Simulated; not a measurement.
# GaN: from ε₂ to the dielectric constant ε∞

GaN, cubic, space group F4̄3m (No. 216), with a = 4.507 Å. The run used LDA, for independent particles, on a mesh of 10 × 10 × 10 k-points, with Gaussian lines of 0.17 eV full width.

By the Kramers–Kronig relation, ε₂ at all energies fixes ε₁ at zero, which with the ions held still is ε∞.

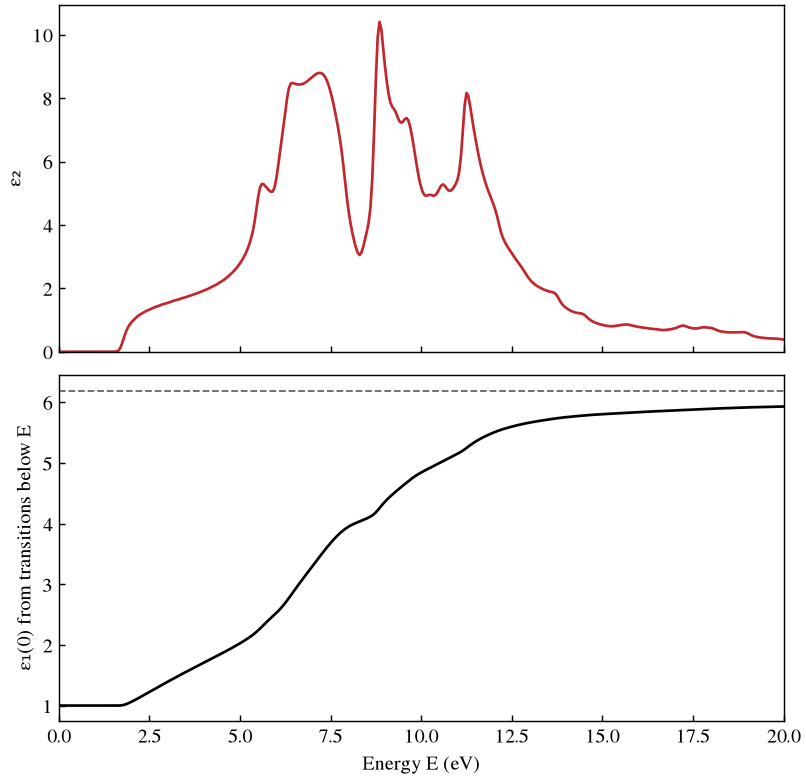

The lower curve adds up the transitions by ε₁(0) = 1 + (2/π) ∫ ε₂(E)/E dE, from zero to the energy on the axis. The dashed line marks where the run's own curve of ε₁ starts, 6.19. Half of what exceeds 1 is reached at 7.4 eV; transitions above 10 eV add 1.35. The integral ends at 5.93, so a small part comes from transitions beyond the plot. Weighted with E instead of 1/E, the same integral counts electrons: up to 20 eV it comes to 5.6 electrons for each GaN.

Local fields, left out here, as a rule lower ε∞. The attraction between electron and hole is left out; it would move strength to lower energies. Since LDA tends to underestimate gaps, a measured ε∞ is probably lower.

Unless a measurement is named, the values are calculated.

Run time: 3.1 s on 4 threads of Intel Xeon Platinum 8488C (Sapphire Rapids), shared host (SCF and optical response, LDA, GaN, 2 atoms, k-mesh 9×9×9, cutoff 420 eV, dense mesh 10×10×10).
